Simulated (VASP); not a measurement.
# What spin-orbit coupling changes in YGe2, part 2 of 4

What does spin-orbit coupling change in YGe2, and what does it cost? All runs use LDA. Left out of this account: 1 further run (self-consistent run: a reference on another mesh). The start is a computed cell from the Materials Project.

VASP 6.6.1, plane waves and PAW; the level of theory is named at each step.

So far. Step 2 (Bands along the symmetry lines (LDA)): There is no gap at this level.

### 3. Bands along the symmetry lines (LDA + SOC)

This step: LDA, spin-orbit coupling; plane waves and PAW (Y_sv, Ge_d) (VASP 6.6.1).

Levels along the symmetry lines show where the bands peak and cross; KPOINTS_OPT computes them in the converged potential. Spin-orbit coupling needs spinors and the noncollinear program, where each band holds one electron.

Input file INCAR:

```
SYSTEM = YGe2
PREC = Accurate
ENCUT = 410
EDIFF = 1E-06
NELM = 100
ISMEAR = -1
SIGMA = 0.05
LREAL = .FALSE.
ALGO = Normal
GGA = CA
LNONCOLLINEAR = .TRUE.
MAGMOM = 0 0 0 0 0 0 0 0 0 0 0 0 0 0 0 0 0 0
NBANDS = 96
GGA_COMPAT = .FALSE.
LASPH = .TRUE.
LSORBIT = .TRUE.
LMAXMIX = 4
LORBIT = 11
LWAVE = .FALSE.
LCHARG = .FALSE.
KPAR = 4
```

Input file POSCAR:

```
YGe2
1.0
    0.0000000000     -3.9950320000      0.0000000000
   -3.9950320000      0.0000000000      0.0000000000
    1.9975160000     -1.9975160000     -8.3261140000
Y Ge
2 4
Direct
    0.5000000000      0.5000000000      0.0000000000
    0.2500000000      0.2500000000      0.5000000000
    0.8279860000      0.6720140000      0.3440280000
    0.0779860000      0.9220140000      0.8440280000
    0.6720140000      0.8279860000      0.6559720000
    0.9220140000      0.0779860000      0.1559720000
```

Input file KPOINTS:

```
Automatic mesh
0
Gamma
7 7 7
0 0 0
```

Input file KPOINTS_OPT:

```
Line mode
16
Line-mode
Reciprocal
  0.00000000   0.00000000   0.00000000 GAMMA
  0.50000000  -0.50000000   0.50000000 X

  0.50000000  -0.50000000   0.50000000 X
  0.52877835  -0.47122165   0.50000000 Y

  0.52877835  -0.47122165   0.50000000 Y
  0.52877835   0.00000000   0.26438917 S

  0.52877835   0.00000000   0.26438917 S
  0.00000000   0.00000000   0.00000000 GAMMA

  0.00000000   0.00000000   0.00000000 GAMMA
  0.00000000   0.00000000  -0.50000000 Z

  0.00000000   0.00000000  -0.50000000 Z
  0.47122165   0.00000000  -0.26438917 S1

  0.47122165   0.00000000  -0.26438917 S1
  0.50000000   0.00000000   0.00000000 N

  0.50000000   0.00000000   0.00000000 N
  0.50000000  -0.50000000   0.25000000 P

  0.50000000  -0.50000000   0.25000000 P
  0.47122165  -0.47122165  -0.02877835 Y1

  0.47122165  -0.47122165  -0.02877835 Y1
  0.00000000   0.00000000  -0.50000000 Z

  0.50000000  -0.50000000   0.50000000 X
  0.50000000  -0.50000000   0.25000000 P
```

PAW data sets: Y_sv and Ge_d (LDA family, release 64).

Command:

```
mpirun -np 4 vasp_ncl
```

Log:

```text
[... set-up lines as in an earlier step ...]
 entering main loop
       N       E                     dE             d eps       ncg     rms          rms(c)
DAV:   1     0.104072151683E+04    0.10407E+04   -0.28445E+04  9752   0.337E+03
DAV:   2     0.181097660635E+03   -0.85962E+03   -0.81949E+03  7680   0.105E+03
DAV:   3    -0.142299513824E+02   -0.19533E+03   -0.18804E+03  7960   0.263E+02
DAV:   4    -0.384080474523E+02   -0.24178E+02   -0.23476E+02  9992   0.945E+01
DAV:   5    -0.401625244768E+02   -0.17545E+01   -0.17376E+01 11080   0.201E+01    0.322E+01
DAV:   6    -0.385509293141E+02    0.16116E+01   -0.35310E+00 12576   0.673E+00    0.221E+01
DAV:   7    -0.384009725531E+02    0.14996E+00   -0.26145E+00 10768   0.707E+00    0.753E+00
DAV:   8    -0.383606525428E+02    0.40320E-01   -0.30271E-01 11600   0.421E+00    0.237E+00
DAV:   9    -0.383371912970E+02    0.23461E-01   -0.24662E-01 10472   0.297E+00    0.716E-01
DAV:  10    -0.383354435028E+02    0.17478E-02   -0.41629E-02 10184   0.166E+00    0.185E-01
DAV:  11    -0.383355679922E+02   -0.12449E-03   -0.29146E-03  9816   0.438E-01    0.724E-02
DAV:  12    -0.383355809310E+02   -0.12939E-04   -0.28904E-04 10912   0.103E-01    0.210E-02
DAV:  13    -0.383355804383E+02    0.49268E-06   -0.20932E-05 10080   0.203E-02    0.125E-02
DAV:  14    -0.383355801875E+02    0.25078E-06   -0.32581E-06  7568   0.133E-02
   1 F= -.38335580E+02 E0= -.38325535E+02  d E =-.200899E-01  mag=    -0.0000    -0.0000    -0.0000
 Start KPOINTS_OPT (optional k-point list driver)
k-point batch [1-40\176]
       N       E                     dE             ncg
DAV:   1    -0.192784147203E+04   -0.77751E+05     9720
DAV:   2    -0.360591934917E+05   -0.34131E+05     7680
DAV:   3    -0.438474467291E+05   -0.77883E+04     8152
DAV:   4    -0.447721656112E+05   -0.92472E+03     9832
DAV:   5    -0.448291289636E+05   -0.56963E+02    10784
DAV:   6    -0.448313201774E+05   -0.21912E+01    11984
DAV:   7    -0.448313684853E+05   -0.48308E-01    10608
DAV:   8    -0.448313706944E+05   -0.22090E-02    11880
DAV:   9    -0.448313708056E+05   -0.11123E-03    10176
DAV:  10    -0.448313708133E+05   -0.76814E-05     6408
DAV:  11    -0.448313708141E+05   -0.78217E-06     5864
[...]
k-point batch [161-176\176]
       N       E                     dE             ncg
DAV:   1     0.391179281212E+05   -0.39402E+05     3864
DAV:   2     0.253454889701E+05   -0.13772E+05     3072
DAV:   3     0.222074799574E+05   -0.31380E+04     3264
DAV:   4     0.218497555373E+05   -0.35772E+03     3872
DAV:   5     0.218325012405E+05   -0.17254E+02     4128
DAV:   6     0.218316634464E+05   -0.83779E+00     4896
DAV:   7     0.218316515476E+05   -0.11899E-01     4192
DAV:   8     0.218316510790E+05   -0.46867E-03     4728
DAV:   9     0.218316510680E+05   -0.10938E-04     3872
DAV:  10     0.218316510677E+05   -0.35415E-06     2392
```

Wall time 9.2 min (4 MPI ranks of Intel Xeon 6975P-C (Granite Rapids), shared host); peak memory 4.1 GiB.

From OUTCAR (step 3):

```text
 Found     40 irreducible k-points:

   k-points           NKPTS =     40   k-points in BZ     NKDIM =     40   number of bands    NBANDS=     96

   NELECT =      78.0000    total number of electrons

 E-fermi :   5.3488

 k-point     1 :       0.0000    0.0000    0.0000
  band No.  band energies     occupation
    ...
     74       3.9958      1.00000
     75       4.6083      1.00000
     76       4.6083      1.00000
     77       4.8483      0.99996
     78       4.8483      0.99996
     79       5.7076      0.00076
     80       5.7076      0.00076
     81       6.9348      0.00000
     82       6.9348      0.00000
     83       7.0320      0.00000
    ...

 k-point     2 :       0.1429    0.0000    0.0000
  band No.  band energies     occupation
    ...
     74       4.0247      1.00000
     75       4.7271      1.00000
     76       4.7271      1.00000
     77       5.0677      0.99639
     78       5.0677      0.99639
     79       6.4228      0.00000
     80       6.4228      0.00000
     81       6.6242      0.00000
     82       6.6242      0.00000
     83       6.7265      0.00000
    ...

  Total       -4.9291083     -4.9291083     -4.3944029      0.0000000     -0.0000000      0.0000000
  in kB      -59.4286774    -59.4286774    -52.9819063      0.0000000     -0.0000000      0.0000000
  external PRESSURE =     -57.2797537 kB  Pullay stress =       0.0000000 kB

 POSITION                                       TOTAL-FORCE (eV/Angst)
 -----------------------------------------------------------------------------------
     -1.99752     -1.99752      0.00000         0.000000      0.000000      0.000000
      0.00000     -1.99752     -4.16306        -0.000000     -0.000000      0.000000
     -1.99752     -3.99503     -2.86442        -0.000000     -0.000000     -0.091503
     -1.99752     -1.99752     -7.02747        -0.000000      0.000000     -0.091503
     -1.99752     -3.99503     -5.46170        -0.000000     -0.000000      0.091503
     -0.00000     -3.99503     -1.29864         0.000000     -0.000000      0.091503
 -----------------------------------------------------------------------------------
    total drift:                               -0.000000     -0.000000     -0.000000

  FREE ENERGIE OF THE ION-ELECTRON SYSTEM (eV)
  ---------------------------------------------------
  free  energy   TOTEN  =       -38.3355801875 eV

  energy  without entropy=      -38.3154902726  energy(sigma->0) =      -38.32553523

 Spin-Orbit-Coupling matrix elements
 Ion:    1  E_soc:     -0.1035814
 Ion:    2  E_soc:     -0.1035814
 Ion:    3  E_soc:     -0.0200683
 Ion:    4  E_soc:     -0.0200683
 Ion:    5  E_soc:     -0.0200683
 Ion:    6  E_soc:     -0.0200683

 total charge
# of ion       s       p       d       f       tot
--------------------------------------------------
    1        2.156   6.255   1.002   0.027   9.440
    2        2.156   6.255   1.002   0.027   9.440
    3        1.190   1.180  10.021   0.000  12.391
    4        1.190   1.180  10.021   0.000  12.391
    5        1.190   1.180  10.021   0.000  12.391
    6        1.190   1.180  10.021   0.000  12.391
--------------------------------------------------
tot          9.072  17.231  42.087   0.054  68.444

 magnetization (x)
# of ion       s       p       d       f       tot
--------------------------------------------------
    1        0.000   0.000   0.000  -0.000   0.000
    2        0.000   0.000   0.000  -0.000   0.000
    3        0.000   0.000   0.000   0.000   0.000
    4        0.000   0.000   0.000   0.000   0.000
    5        0.000   0.000   0.000   0.000   0.000
    6       -0.000   0.000   0.000   0.000  -0.000
--------------------------------------------------
tot          0.000   0.000   0.000  -0.000   0.000

 magnetization (y)
# of ion       s       p       d       f       tot
--------------------------------------------------
    1        0.000   0.000  -0.000   0.000  -0.000
    2        0.000   0.000  -0.000   0.000  -0.000
    3        0.000   0.000   0.000   0.000   0.000
    4        0.000  -0.000   0.000   0.000  -0.000
    5        0.000  -0.000   0.000   0.000  -0.000
    6        0.000  -0.000   0.000   0.000  -0.000
--------------------------------------------------
tot          0.000  -0.000  -0.000   0.000  -0.000

 magnetization (z)
# of ion       s       p       d       f       tot
--------------------------------------------------
    1        0.000   0.000   0.000  -0.000   0.000
    2        0.000   0.000   0.000   0.000   0.000
    3        0.000   0.000   0.000   0.000   0.000
    4       -0.000   0.000   0.000   0.000  -0.000
    5        0.000   0.000   0.000   0.000   0.000
    6        0.000   0.000   0.000   0.000   0.000
--------------------------------------------------
tot          0.000   0.000   0.000  -0.000   0.000

[... 8 parts as in an earlier step ...]

[... 5 further parts left out ...]
```

At this level the cell is under a tension of 5.7 GPa, so at these settings it is away from equilibrium.

Numbers from this step:

```yaml
scf_cycles: 14
bands: 96
free_energy_toten: -38.34 eV
energy_at_zero_smearing: -38.33 eV
fermi_energy: 5.349 eV
pressure: -5.728 GPa
```

On-site spin-orbit energy by atom:

```
atom  on-site spin-orbit energy (eV)
  Y1                          -0.104
  Y2                          -0.104
 Ge3                          -0.020
 Ge4                          -0.020
 Ge5                          -0.020
 Ge6                          -0.020
```

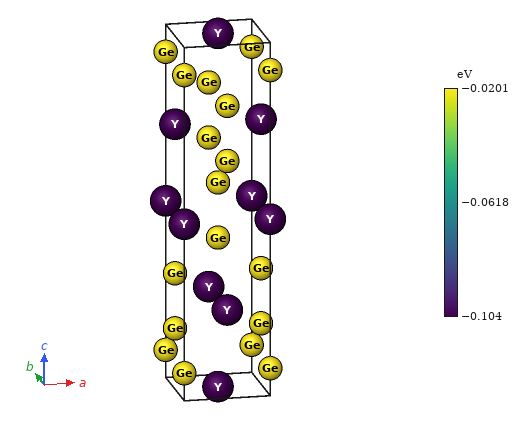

Atoms coloured by on-site spin-orbit energy. Some periodic images of atoms are drawn too.

The electronic bands at the labelled points (eV, zero at the Fermi level; # counts the bands kept):

```
    point    #15    #16    #17    #18    #19    #20   #21   #22
        Γ  -0.74  -0.74  -0.50  -0.50   0.36   0.36  1.59  1.59
        X  -2.49  -2.49  -1.00  -1.00  -1.00  -1.00  1.80  1.80
        Y  -2.43  -2.43  -1.01  -1.01  -1.00  -1.00  1.79  1.79
        S  -0.60  -0.60  -0.19  -0.19   0.21   0.21  0.68  0.68
        Γ  -0.74  -0.74  -0.50  -0.50   0.36   0.36  1.59  1.59
        Z  -1.13  -1.13   0.29   0.29   0.29   0.29  1.64  1.64
       S1  -0.60  -0.60  -0.19  -0.19   0.21   0.21  0.68  0.68
        N  -1.13  -1.13   0.43   0.43   0.48   0.48  0.74  0.74
        P  -2.46  -2.46  -1.03  -1.03  -1.00  -1.00  2.00  2.00
       Y1  -2.43  -2.43  -1.01  -1.01  -1.00  -1.00  1.79  1.79
        Z  -1.13  -1.13   0.29   0.29   0.29   0.29  1.64  1.64
jump to X  -2.49  -2.49  -1.00  -1.00  -1.00  -1.00  1.80  1.80
        P  -2.46  -2.46  -1.03  -1.03  -1.00  -1.00  2.00  2.00
```

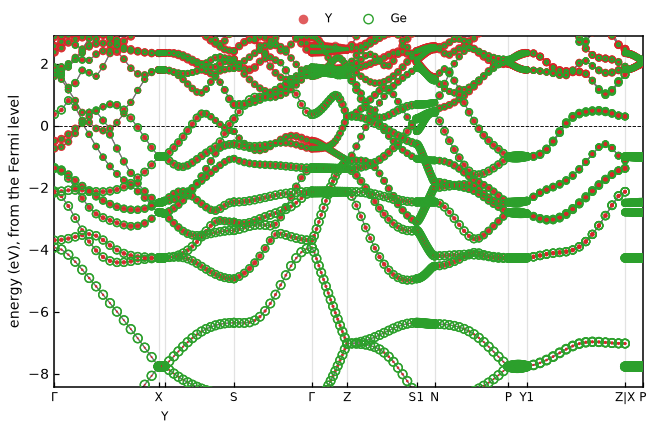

Electronic bands along the path; dots are coloured as in the legend, and their area grows with the weight.

Force by atom:

| atom | x (eV/Å) | y (eV/Å) | z (eV/Å) | size |
| --- | --- | --- | --- | --- |
| Y1 | 0.0000 | 0.0000 | 0.0000 | 0.0000 |
| Y2 | 0.0000 | 0.0000 | 0.0000 | 0.0000 |
| Ge3 | 0.0000 | 0.0000 | -0.0915 | 0.0915 |
| Ge4 | 0.0000 | 0.0000 | -0.0915 | 0.0915 |
| Ge5 | 0.0000 | 0.0000 | 0.0915 | 0.0915 |
| Ge6 | 0.0000 | 0.0000 | 0.0915 | 0.0915 |

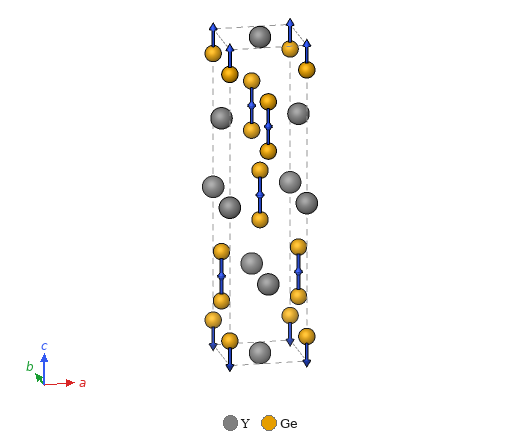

Force as arrows, the longest 0.0915 eV/Å. Some periodic images of atoms are drawn too.

There is no gap at this level. Without the coupling there was no gap either. The run took 5.4 times the core time, with 96 spinor bands against 58.

[end of part 2 of 4]

[Lines on the potential files, build, host, timing and source positions are cut from VASP's logs without a mark.]

[Logs are printed without paths, hosts, clocks, repeated set-up lines and the standing remarks that a program may print on its own settings, such as how far it seeks lower states.]

[Hosts, paths, dates, database ids (printed as entryN), source tags and the programs' standing remarks are cut or masked in the printed files.]

[A measured line is paired with the nearest computed mode of its activity, which favours agreement.]

[In band tables of VASP the shares of atoms and orbitals are scaled to a sum of 1 inside the atoms' spheres.]
